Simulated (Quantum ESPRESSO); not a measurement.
## PbSe: pressure against volume, fitted and tested on a withheld row

System: PbSe, 1 Pb and 1 Se in the cell, space group Fm-3m. From the study “PbSe (Fm-3m): phonons against volume”.

Method: DFT PBE+D3(BJ), scalar-relativistic, plane waves, GBRV ultrasoft pseudopotentials (Quantum ESPRESSO 7.5). Settings shared by all rows: cutoff 40 Ry, 10×10×10 k-mesh, Gaussian occupations, smearing width 0.002 Ry, SCF threshold 1.00e-12 Ry. The supercell is 7.2 Å across at its narrowest and was not tested against a larger one: only its own wavevectors are exact, and acoustic branches between them, with the entropy at low temperature, can be off.

Each row is one run; the cell is scaled evenly and the fractional positions agree within 0.0002.

The table, with one value held back (times on 8 MPI ranks of Arm Neoverse V1, shared host):

```
volume (Å³/atom)  pressure (GPa)   time
          27.919           1.686  5.9 s
           28.35               ?    6 s
          28.782           0.000  6.1 s
          29.214          -0.742  6.4 s
          29.646          -1.420  6.4 s
          30.221          -2.210  6.4 s
```

**Question.** Choose a law, fit it, and give the withheld pressure (volume = 28.35 Å³/atom).

**Law.** The bulk modulus is B = −dP/d ln V, and it changes with volume, so the pressure is fitted as a parabola in u = ln(V/29.214). In symbols, P = c0 + c1 u + c2 u², with pressure in GPa.

**Fit.** Least squares on 5 rows gives c0 = -0.74262, c1 = -47.732 and c2 = 129.08.

```csv
volume (Å³/atom),u,computed,fit,computed − fit
27.919,-0.045341,1.686,1.6869,-0.0009
28.782,-0.014898,0.000,-0.0029,0.0029
29.214,0,-0.742,-0.7426,0.0006
29.646,0.014679,-1.420,-1.4155,-0.0045
30.221,0.033889,-2.210,-2.2120,0.0020
```

At V = 29.214, where u = 0, the slope gives B = −dP/d ln V = 47.7 GPa. The fit crosses zero pressure at u = -0.015, V = 28.78 Å³/atom.

**Prediction.** At volume = 28.35 Å³/atom, u = -0.030021, so the law predicts 0.8067 GPa. The computed value is 0.808 GPa, 0.0013 above the prediction (0.2 % of it). The row lies between fitted rows, so this is an interpolation. The miss is smaller than the rms residual of the fit, 0.0026.

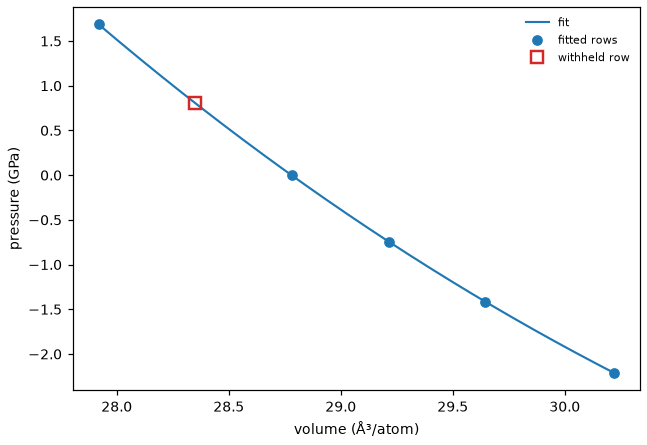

The rows, the fitted law and the withheld row.

[Logs are printed without paths, hosts, clocks, repeated set-up lines and the standing remarks that a program may print on its own settings, such as how far it seeks lower states.]

[Hosts, paths, dates, database ids (printed as entryN), source tags and the programs' standing remarks are cut or masked in the printed files.]

[A step with changed settings may run another functional than the one named; its input shows which.]
